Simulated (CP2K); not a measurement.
# AsH3 (arsine): PM6

What is the vertical singlet–triplet gap of AsH3 (arsine) at PM6? 

The results are computed with CP2K 2026.2.

8 further runs of the same task are left out: 5 that didn't finish, 3 set aside as unsound or not needed.

**The experiment to reproduce.**

NIST CCCBDB quotes, for the gas: dipole moment 0.2 D.

The results are compared with them further down.

### Step 1. Starting point

AsH3: 4 atoms, total charge 0, spin state singlet. SMILES: `[AsH3]`. The shape is that of a PBE0-D4/def2-TZVP optimisation.

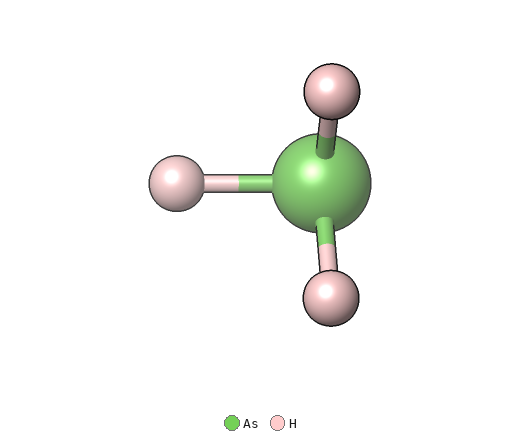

The structure, seen from a chosen angle (arsenic green, hydrogen pink).

### Step 2. A single-point energy at PM6

File job.inp:

```
&FORCE_EVAL
  METHOD QS
  &DFT
    CHARGE 0
    MULTIPLICITY 1
    &QS
      METHOD PM6
      EPS_DEFAULT 1.0E-10
      &SE
        &COULOMB
          CUTOFF [angstrom] 50
          RC_RANGE [angstrom] 0
        &END COULOMB
        &EXCHANGE
          CUTOFF [angstrom] 50
          RC_RANGE [angstrom] 0
        &END EXCHANGE
      &END SE
    &END QS
    &POISSON
      PERIODIC NONE
      POISSON_SOLVER ANALYTIC
    &END POISSON
    &SCF
      SCF_GUESS ATOMIC
      EPS_SCF 1.0E-07
      MAX_SCF 150
      &DIAGONALIZATION
        ALGORITHM STANDARD
      &END DIAGONALIZATION
      &MIXING
        METHOD DIRECT_P_MIXING
        ALPHA 0.4
      &END MIXING
    &END SCF
    &PRINT
      &MOMENTS
        PERIODIC F
        REFERENCE COM
        MAX_MOMENT 1
      &END MOMENTS
      &MO ON
        ENERGIES T
        OCCUPATION_NUMBERS T
        NDIGITS 6
        &EACH
          QS_SCF 0
        &END EACH
        ADD_LAST NUMERIC
      &END MO
      &HIRSHFELD OFF
      &END HIRSHFELD
    &END PRINT
  &END DFT
  &SUBSYS
    &CELL
      ABC [angstrom] 12 11.3 11.8
      PERIODIC NONE
    &END CELL
    &COORD
      UNIT bohr
      As    -0.4078029     0.9214305    -0.6538452
      H      0.6612152     1.1910944     2.0019759
      H     -2.0182275    -1.3332018     0.1154623
      H      1.7648152    -0.7795120    -1.4635929
    &END COORD
    &TOPOLOGY
      &CENTER_COORDINATES
      &END CENTER_COORDINATES
    &END TOPOLOGY
  &END SUBSYS
&END FORCE_EVAL

&GLOBAL
  PROJECT_NAME job
  RUN_TYPE ENERGY
  PRINT_LEVEL MEDIUM
&END GLOBAL
```

On the command line:

```
$ OMP_NUM_THREADS=1 cp2k.psmp -i job.inp > job.out 2>&1
```

The log of the run:

```text
CP2K| version string:                                       CP2K version 2026.2
 CP2K| Input file name                                                   job.inp

 GLOBAL| Basis set file name                                           BASIS_SET
 GLOBAL| Potential file name                                           POTENTIAL
 GLOBAL| Coordinate file name                                      __STD_INPUT__
 GLOBAL| Method name                                                        CP2K
 GLOBAL| Project name                                                        job
 GLOBAL| Run type                                                         ENERGY
 GLOBAL| FFT library                                                       FFTW3
 GLOBAL| Diagonalization library                                       ScaLAPACK
 GLOBAL| Global print level                                               MEDIUM
 GLOBAL| Total number of message passing processes                             1
 GLOBAL| Number of threads for this process                                    1
 GLOBAL| CPU model name                                                  UNKNOWN

 CELL| Volume [angstrom^3]:                                          1600.080000
 CELL| Vector a [angstrom]:      12.000     0.000     0.000   |a| =    12.000000
 CELL| Vector b [angstrom]:       0.000    11.300     0.000   |b| =    11.300000
 CELL| Vector c [angstrom]:       0.000     0.000    11.800   |c| =    11.800000
 CELL| Angle (b,c), alpha [degree]:                                    90.000000
 CELL| Angle (a,c), beta  [degree]:                                    90.000000
 CELL| Angle (a,b), gamma [degree]:                                    90.000000
 CELL| Numerically orthorhombic:                                             YES
 CELL| Periodicity                                                          NONE

 GENERATE|  Preliminary Number of Bonds generated:                             0
 GENERATE|  Achieved consistency in connectivity generation.

                                   2008 - 2015

 SEMIEMPIRICAL|                             Coulomb Integral cutoff/taper values
 SEMIEMPIRICAL| Cutoff [a.u.]                                             94.486
 SEMIEMPIRICAL| Taper  [a.u.]                                             94.486
 SEMIEMPIRICAL| Range  [a.u.]                                              0.000

 SEMIEMPIRICAL|                            Exchange Integral cutoff/taper values
 SEMIEMPIRICAL| Cutoff [a.u.]                                             94.486
 SEMIEMPIRICAL| Taper  [a.u.]                                             94.486
 SEMIEMPIRICAL| Range  [a.u.]                                              0.000

 ATOMIC KIND INFORMATION

  1. Atomic kind: As                                    Number of atoms:       1

     Orbital Basis Set                                            Arsenic_STO-6G

       Number of orbital shell sets:                                           3
       Number of orbital shells:                                               3
       Number of primitive Cartesian functions:                               18
       Number of Cartesian basis functions:                                   10
       Number of spherical basis functions:                                    9
       Norm type:                                                              2

     AE Potential information for                                        Arsenic
       Gaussian exponent of the core charge distribution:               1.388889
       Electronic configuration (s p d ...):                       2   3   0   0

  2. Atomic kind: H                                     Number of atoms:       3

     Orbital Basis Set                                           Hydrogen_STO-6G

       Number of orbital shell sets:                                           1
       Number of orbital shells:                                               1
       Number of primitive Cartesian functions:                                6
       Number of Cartesian basis functions:                                    1
       Number of spherical basis functions:                                    1
       Norm type:                                                              2

     AE Potential information for                                       Hydrogen
       Gaussian exponent of the core charge distribution:              12.500000
       Electronic configuration (s p d ...):                       1   0   0   0

 MOLECULE KIND INFORMATION

 All atoms are their own molecule, skipping detailed information

 TOTAL NUMBERS AND MAXIMUM NUMBERS

  Total number of            - Atomic kinds:                                   2
                             - Atoms:                                          4
                             - Shell sets:                                     6
                             - Shells:                                         6
                             - Primitive Cartesian functions:                 36
                             - Cartesian basis functions:                     13
                             - Spherical basis functions:                     12

  Maximum angular momentum of the orbital basis functions:                     2

 MODULE QUICKSTEP: ATOMIC COORDINATES IN ANGSTROM

   Atom Kind Element         X             Y             Z       Z(eff)     Mass
      1    1 As   33      5.851250      6.175200      5.411550   5.0000  74.9216
      2    2 H     1      6.416950      6.317900      6.816950   1.0000   1.0079
      3    2 H     1      4.999050      4.982100      5.818650   1.0000   1.0079
      4    2 H     1      7.000950      5.275100      4.983050   1.0000   1.0079

 SCF PARAMETERS         Density guess:                                    ATOMIC
                        --------------------------------------------------------
                        max_scf:                                             150
                        max_scf_history:                                       0
                        max_diis:                                              4
                        --------------------------------------------------------
                        eps_scf:                                        1.00E-07
                        eps_scf_history:                                0.00E+00
                        eps_diis:                                       1.00E-01
                        eps_eigval:                                     1.00E-05
                        --------------------------------------------------------
                        level_shift [a.u.]:                             0.000000
                        --------------------------------------------------------
                        Mixing method:                           DIRECT_P_MIXING
                        --------------------------------------------------------
                        No outer SCF

 PW_GRID| Information for grid number                                          1
 PW_GRID| Cutoff [a.u.]                                                      1.0
 PW_GRID| spherical cutoff:                                                   NO
 PW_GRID|   Bounds   1             -6       5                Points:          12
 PW_GRID|   Bounds   2             -4       4                Points:           9
 PW_GRID|   Bounds   3             -6       5                Points:          12
 PW_GRID| Volume element (a.u.^3)   8.332         Volume (a.u.^3)     10797.8752
 PW_GRID| Grid span                                                    FULLSPACE

 POISSON| Solver                                                        ANALYTIC
 POISSON| Periodicity                                                       NONE

 Extrapolation method: initial_guess

 Number of electrons:                                                          8
 Number of occupied orbitals:                                                  4
 Number of molecular orbitals:                                                 4

 Number of orbital functions:                                                 12
 Number of independent orbital functions:                                     12

 SCF WAVEFUNCTION OPTIMIZATION

  Step     Update method      Time    Convergence         Total energy    Change
  ------------------------------------------------------------------------------
     1 P_Mix/Diag. 0.40E+00    0.0     0.89732916        -4.4793830721 -4.48E+00
     2 P_Mix/Diag. 0.40E+00    0.0     0.53575106        -5.0179402101 -5.39E-01
     3 P_Mix/Diag. 0.40E+00    0.0     0.31810146        -5.4092278545 -3.91E-01
     4 P_Mix/Diag. 0.40E+00    0.0     0.18834871        -5.6701015547 -2.61E-01
     5 P_Mix/Diag. 0.40E+00    0.0     0.11114213        -5.8366271458 -1.67E-01
     6 P_Mix/Diag. 0.40E+00    0.0     0.06528500        -5.9404128607 -1.04E-01
     7 DIIS/Diag.  0.42E-02    0.0     0.03577174        -6.0042053281 -6.38E-02
     8 DIIS/Diag.  0.39E-03    0.0     0.00071511        -6.1025666074 -9.84E-02
     9 DIIS/Diag.  0.35E-03    0.0     0.00465043        -6.1025665533  5.41E-08
    10 DIIS/Diag.  0.11E-02    0.0     0.00364100        -6.1025586184  7.93E-06
    11 DIIS/Diag.  0.80E-05    0.0     0.00002268        -6.1025675709 -8.95E-06
    12 DIIS/Diag.  0.13E-05    0.0     0.00000178        -6.1025675713 -3.44E-10
    13 DIIS/Diag.  0.25E-06    0.0     0.00000056        -6.1025675713 -5.08E-12
    14 DIIS/Diag.  0.23E-07    0.0     0.00000010        -6.1025675713 -2.48E-13

  *** SCF run converged in    14 steps ***

  Core-core repulsion energy [eV]:                            127.01186086040624
  Core Hamiltonian energy [eV]:                              -249.87290135666771
  Two-electron integral energy [eV]:                          -86.39653639201980
  Electronic energy [eV]:                                    -293.07116955267759

  Total energy [eV]:                                         -166.05930869227137

  Atomic reference energy [eV]:                               166.58276962832247
  Heat of formation [kcal/mol]:                                12.07129691034336

 MO| EIGENVALUES AND OCCUPATION NUMBERS
 MO|
 MO|  Index      Eigenvalue [a.u.]        Eigenvalue [eV]             Occupation
 MO|      1              -0.646760             -17.599245               2.000000
 MO|      2              -0.444378             -12.092131               2.000000
 MO|      3              -0.444374             -12.092020               2.000000
 MO|      4              -0.359167              -9.773444               2.000000
 MO| Sum:                                                               8.000000
 MO| E(Fermi):           -0.359167 a.u.         -9.773444 eV

 POPULATION ANALYSIS

  # Atom   Element   Kind        Atomic population                    Net charge
       1      As        1                 4.873122                      0.126878
       2      H         2                 1.042292                     -0.042292
       3      H         2                 1.042294                     -0.042294
       4      H         2                 1.042292                     -0.042292
 # Total charge                           8.000000                     -0.000000

 SE_DIPOLE| Dipole type                                             non-periodic
 SE_DIPOLE| Moment [a.u.]          -0.09014747       0.20372496      -0.14455199
 SE_DIPOLE| Moment [Debye]         -0.22913199       0.51781714      -0.36741447
 SE_DIPOLE| Derivative [a.u.]       0.00000000       0.00000000       0.00000000

 ENERGY| Total FORCE_EVAL ( QS ) energy [hartree]             -6.102567571265257

 MEMORY| Estimated peak process memory [MiB]                                 138

 -------------------------------------------------------------------------------
 ----                             MULTIGRID INFO                            ----
 -------------------------------------------------------------------------------
 total grid count     :           600              cutoff [a.u.]            1.00

 -------------------------------------------------------------------------------
 -                                                                             -
 -                                T I M I N G                                  -
 -                                                                             -
 -------------------------------------------------------------------------------
 SUBROUTINE                       CALLS  ASD         SELF TIME        TOTAL TIME
                                MAXIMUM       AVERAGE  MAXIMUM  AVERAGE  MAXIMUM
 CP2K                                 1  1.0    0.002    0.002    0.017    0.017
 qs_energies                          1  2.0    0.000    0.000    0.012    0.012
 scf_env_do_scf                       1  3.0    0.000    0.000    0.011    0.011
 scf_env_do_scf_inner_loop           14  4.0    0.000    0.000    0.011    0.011
 qs_scf_new_mos                      14  5.0    0.000    0.000    0.007    0.007
 calculate_dm_sparse                 14  6.0    0.000    0.000    0.004    0.004
 cp_dbcsr_plus_fm_fm_t               14  7.0    0.000    0.000    0.004    0.004
 dbcsr_multiply_generic              14  8.0    0.000    0.000    0.003    0.003
 qs_ks_update_qs_env                 14  5.0    0.000    0.000    0.003    0.003
 rebuild_ks_matrix                   14  6.0    0.000    0.000    0.002    0.002
 build_se_fock_matrix                14  7.0    0.000    0.000    0.002    0.002
 qs_init_subsys                       1  2.0    0.000    0.000    0.002    0.002
 build_fock_matrix_coulomb           14  8.0    0.000    0.000    0.002    0.002
 make_m2s                            28  9.0    0.000    0.000    0.001    0.001
 qs_diis_b_step                      13  6.0    0.000    0.000    0.001    0.001
 -------------------------------------------------------------------------------

 -------------------------------------------------------------------------------
```

Wall time 0.2 s (1 thread of Arm Neoverse V2, shared host).

[end of part 1 of 2]
